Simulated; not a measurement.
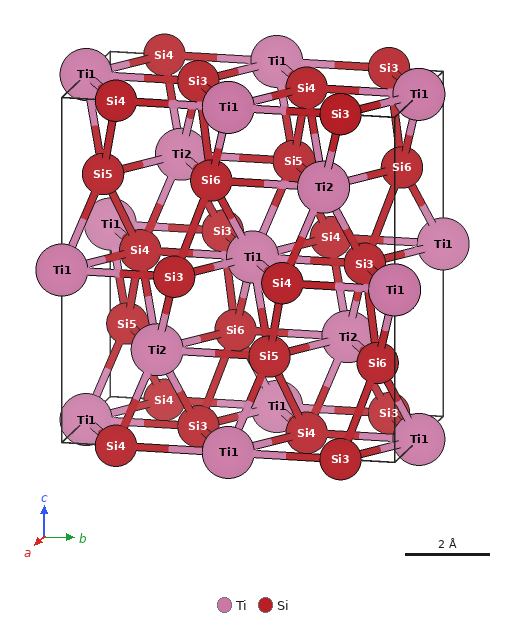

*The structure as given in the input (ball-and-stick view of the cell 4 times as large as that of the calculation, set on its symmetry axes, seen slightly off an axis; atoms are numbered from 1 in the order of the input). An atom can appear more than once, as a periodic image.*

## TiSi2: single-point calculation

- system: TiSi2 (6 atoms in the cell)
- method: DFT LDA, scalar-relativistic, plane waves, PAW, no spin polarisation

The structure derives from a Materials Project entry. Figures and captions count atoms from 1; the log counts them from 0 in places.

What the program printed
```
Engine: dft, x86_64-unknown-linux-gnu
Pseudopotentials: kind: paw
Pseudopotential: Ti, paw, valence charge 12, recommended cutoff 420 eV (normal), Ti.paw
Pseudopotential: Si, paw, valence charge 4, recommended cutoff 420 eV (normal), Si.paw
Functional definition: SPW92
  exchange = slater_x
  correlation = pw_c
Crystal: 6 atoms, lattice volume = 83.884 Å³
Basis set: ecut = 420 eV, 1617 PW (Γ)
Bands: 26, of which v1, the nominal top of the filled ones, is band 20 counted from 1 (19 counted from 0)
Symmetry: 8 space group operations
Space group: Fddd (ITA 70), of the structure as read, at distance tolerance 4.4e-5 Å
k-points: 46 of 216
Non-local potential: Ti, projectors of the file, l = 0: 3, l = 1: 2, l = 2: 3, l = 3: 1
Non-local potential: Si, projectors of the file, l = 0: 2, l = 1: 2, l = 2: 2
PAW form: soft (Blöchl's): semilocal exchange-correlation on the pseudo side does not see the compensation charge
PAW frozen core: Ti, regenerated for the run's functional, and the local potential with it (the file was generated under x = pbe(κ = 0.804, μ = 0.2195149727645171), c = pbe(β = 0.06672455060314922))
PAW frozen core: Si, regenerated for the run's functional, and the local potential with it (the file was generated under x = pbe(κ = 0.804, μ = 0.2195149727645171), c = pbe(β = 0.06672455060314922))
PAW one-centre angular grid: Ti, 590 points (default); XC on 64 Gauss nodes
PAW one-centre angular grid: Si, 110 points (default); XC on 64 Gauss nodes
Initial density: superposition of atomic densities (neutral atoms: chi_scale 0, normalization atom), corrected by the library's trained network
Initial wavefunctions: pseudopotential atomic-orbital guess
Functional: x = slater, c = lda
SCF iter   1: F=—  HF=-7339.205156 eV  |F-HF|=—  |Δ(HF+E_count)|=         —  Δρ=6.57e-3  dr2=5.41e-2  ethr=1.77e-3  ⟨swp⟩=6.0  Hψ=5923  notcnv=0
preconditioner: auto → Kerker (q_TF=auto, 2.412 Å⁻¹)  [metal: Δε(μ)=0.035 eV  Ē_g=6.299 eV  σ=0.100 eV  W_gap=0.19  n_scr=16 (ndim 8)  ℏωp=19.9 eV  f_vac=0.000  D(μ)=1.88/eV (n_scr^D=12)]
SCF iter   2: F=—  HF=-7339.196688 eV  |F-HF|=—  |Δ(HF+E_count)|=   8.47e-3  Δρ=3.69e-3  dr2=1.39e-2  ethr=1.35e-4  ⟨swp⟩=1.0  Hψ=1565  notcnv=0
SCF iter   3: F=—  HF=-7339.193413 eV  |F-HF|=—  |Δ(HF+E_count)|=   3.27e-3  Δρ=7.50e-4  dr2=7.10e-4  ethr=3.47e-5  ⟨swp⟩=2.5  Hψ=1574  notcnv=0
SCF iter   4: F=—  HF=-7339.193232 eV  |F-HF|=—  |Δ(HF+E_count)|=   1.81e-4  Δρ=1.54e-4  dr2=1.76e-5  ethr=1.77e-6  ⟨swp⟩=2.1  Hψ=1560  notcnv=0
SCF iter   5: F=—  HF=-7339.193231 eV  |F-HF|=—  |Δ(HF+E_count)|=   1.53e-6  Δρ=2.61e-5  dr2=3.93e-7  ethr=4.39e-8  ⟨swp⟩=2.0  Hψ=1657  notcnv=0
SCF iter   6: F=-7339.193231 eV  HF=-7339.193231 eV  |F-HF|=4.35e-9  |Δ(HF+E_count)|=   4.89e-8  Δρ=3.31e-6  dr2=8.90e-9  ethr=2.50e-10  ⟨swp⟩=8.6  Hψ=5175  notcnv=0
SCF 1 converged in 6 iterations: F = -7339.193231 eV  dr2 = 8.90e-9
  greatest PAW one-centre occupation: 0.999 electrons in one spin orbital (limit 2), on the Ti atom at site 1 (counted from 0), in its partial waves of l = 0
```

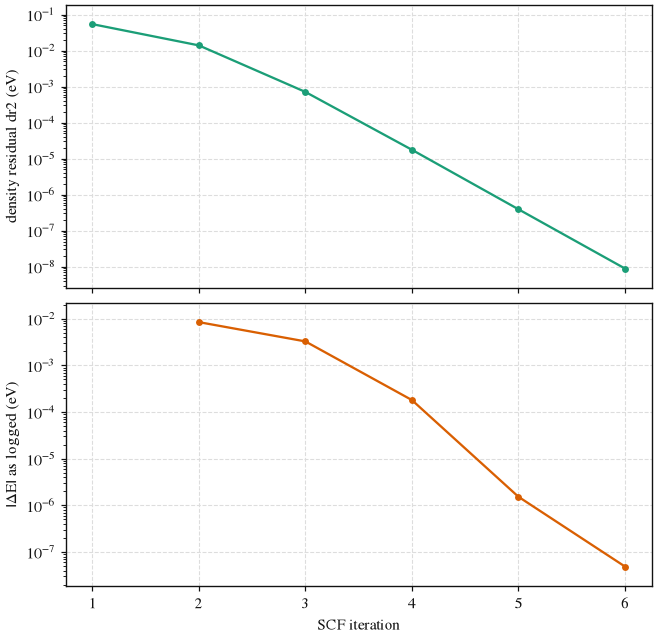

*Convergence of the self-consistent field: density residual dr2 and size of the energy change against the SCF iteration.*

The residual falls at every step.

```
SCF converged after 6 iterations
Free energy (F): -7339.193231 eV
Harris-Foulkes:  -7339.193231 eV  (|F-HF|=4.35e-9)
Internal energy: -7339.183905 eV  (E = F + TS)
E sigma→0 (E₀):  -7339.188568 eV
Entropy (-TS):   -0.009326 eV (-1.554 meV/atom)
Fermi energy:    12.426907 eV
--- Per-component energies (eV) ---
  E_band       = -217.775685
  E_kinetic    = 720.149275
  E_local      = -2038.405651  (includes V_loc(G=0)·N_el)
  E_nonlocal   = 129.354405
  E_hartree    = 884.496579
  E_xc         = -420.793292
  E_vxc        = -442.598572  (∫ρ·V_xc dr)
  E_paw        = -3942.462822  (= ΣΔE_a)
  E_vpaw       = -355.265879  (= ΣTr[D̂ρ^β])
  E_aug_tail   = 0.000207  (compensation charges beyond the density's cutoff)
  E_ewald      = -2672.511829
  E_core_change = 0.989224  (= ΣΔE_core)
  E_smearing   = -0.009326  (= −TS)
  E_closure    = 0.000000  (closes the sum)
  Σ components = -7339.193231   (vs F -7339.193231, Δ=0.00e0)
--- Forces (eV/Å), atoms counted from 1 ---
  atom   1  Ti    -0.00000000     0.00000000     0.00000000
  atom   2  Ti     0.00000000     0.00000000     0.00000000
  atom   3  Si     0.00000000    -0.11557546     0.00000000
  atom   4  Si     0.00000000     0.11557546     0.00000000
  atom   5  Si     0.00000000    -0.11557546     0.00000000
  atom   6  Si     0.00000000     0.11557546     0.00000000
  max |Σ_I F_I| component: 1.39e-17 eV/Å
--- Stress (GPa, compression-positive) ---
       -4.721922       0.000000       0.000000
        0.000000      -4.333920       0.000000
        0.000000       0.000000      -6.341782
  P = ⅓ Tr σ = -5.1325 GPa (-51.325 kbar)
--- Band table (eV; the first three rows and the last of 46) ---
  k-point 0: bands = ["-43.2873", "-43.2572", "-19.9911", "-19.9669", "-19.8967", "-19.8813", "-19.8606", "-19.8499", "-0.1570", "5.6900", "6.6274", "7.0337", "7.3729", "8.6436", "8.6637", "9.9329", "10.1209", "10.3557", "10.6471", "11.0786", "11.4397", "14.4164", "15.4754", "15.6631", "15.8190", "15.8221"]
  k-point 1: bands = ["-43.2858", "-43.2587", "-19.9900", "-19.9661", "-19.9034", "-19.8810", "-19.8602", "-19.8499", "0.1331", "5.3420", "5.6238", "6.8704", "7.7380", "8.5729", "9.2281", "9.5821", "10.3610", "10.4239", "11.1819", "11.2518", "11.4978", "14.1400", "15.2297", "15.3037", "15.4868", "15.6087"]
  k-point 2: bands = ["-43.2820", "-43.2623", "-19.9907", "-19.9602", "-19.9207", "-19.8773", "-19.8619", "-19.8479", "0.9478", "4.0787", "4.8761", "6.7183", "7.5022", "8.1416", "9.3992", "10.0607", "10.5416", "11.1568", "11.6290", "11.9295", "12.5488", "13.5516", "14.6597", "14.8689", "15.0854", "15.1396"]
  k-point 45: bands = ["-43.2721", "-43.2721", "-19.9443", "-19.9443", "-19.9308", "-19.9308", "-19.8538", "-19.8538", "1.7675", "1.7675", "7.4290", "7.4290", "7.5156", "7.5156", "9.4564", "9.4564", "10.8538", "10.8538", "11.4224", "11.4224", "13.1066", "13.1066", "15.5938", "15.5938", "15.8092", "15.8092"]
```

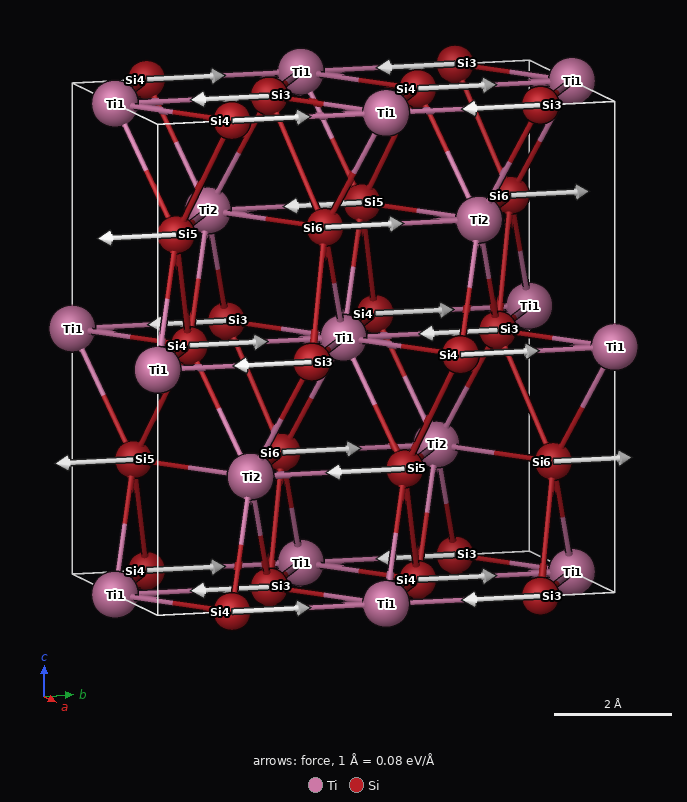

*Forces on the atoms as white arrows (ball-and-stick view of the cell 4 times as large as that of the calculation, set on its symmetry axes, seen slightly off an axis; atoms are numbered from 1 in the order of the input).*

The largest act on all 4 Si atoms (0.12 eV/Å). The geometry is not a stationary point of this energy.

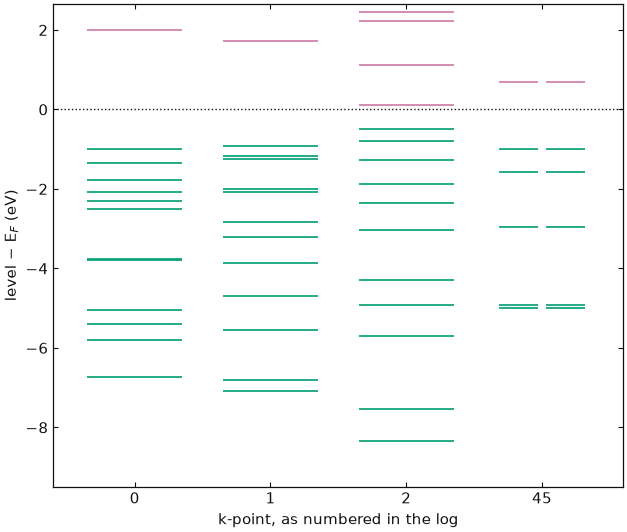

*Kohn–Sham levels near the Fermi level (dotted) at the few k-points that the log prints; levels within 0.02 eV of each other stand side by side.*

The system is metallic on the full mesh.

This output came from the following input.

Input
```yaml
crystal:
  lattice:
    - [0.0, 4.11751631, 4.26289784]
    - [2.38951195, 0.0, 4.26289784]
    - [2.38951195, 4.11751631, 0.0]
  atoms:
    - { symbol: Ti, position: [0.5, 0.5, 0.5] }
    - { symbol: Ti, position: [0.75, 0.75, 0.75] }
    - { symbol: Si, position: [0.83743439, 0.16256561, 0.83743439] }
    - { symbol: Si, position: [0.16256561, 0.83743439, 0.16256561] }
    - { symbol: Si, position: [0.08743439, 0.41256561, 0.08743439] }
    - { symbol: Si, position: [0.41256561, 0.08743439, 0.41256561] }
basis:
  ecutwfc: 420
kpoints:
  mp_grid: { grid: [6, 6, 6] }
hamiltonian:
  xc: lda
scf:
  occupations: { method: gaussian, width: 0.1 }
output:
  forces: true
  stress: true
  eigenvalues: true
```

Run as:
```bash
dft run input.yaml --threads 8 --pin off --max-ram 28672MiB --backend cpu --events-out ev --progress --plain --runs-dir out
```

Summary

```json
{"quantity": "outcome", "value": "converged"}
{"quantity": "space group (tolerance 0.01 Å)", "value": "Fddd (70)"}
{"quantity": "electrons treated", "value": "40"}
{"quantity": "free energy", "value": "−7339.1932 eV"}
{"quantity": "Fermi energy", "value": "12.427 eV"}
{"quantity": "gap on the k-point mesh", "value": "none (metallic)"}
{"quantity": "pressure", "value": "−5.13 GPa"}
{"quantity": "largest force (length of the vector)", "value": "0.116 eV/Å"}
{"quantity": "hardware", "value": "8 threads of Intel Xeon (Granite Rapids), 32 GiB of memory available, shared host"}
{"quantity": "wall time", "value": "0.59 s (CPU time 3.3 s)"}
{"quantity": "peak memory", "value": "0.55 GiB"}
```

Remarks

The cell is under a tension of 5.1 GPa at this level, so it is not at its equilibrium volume.
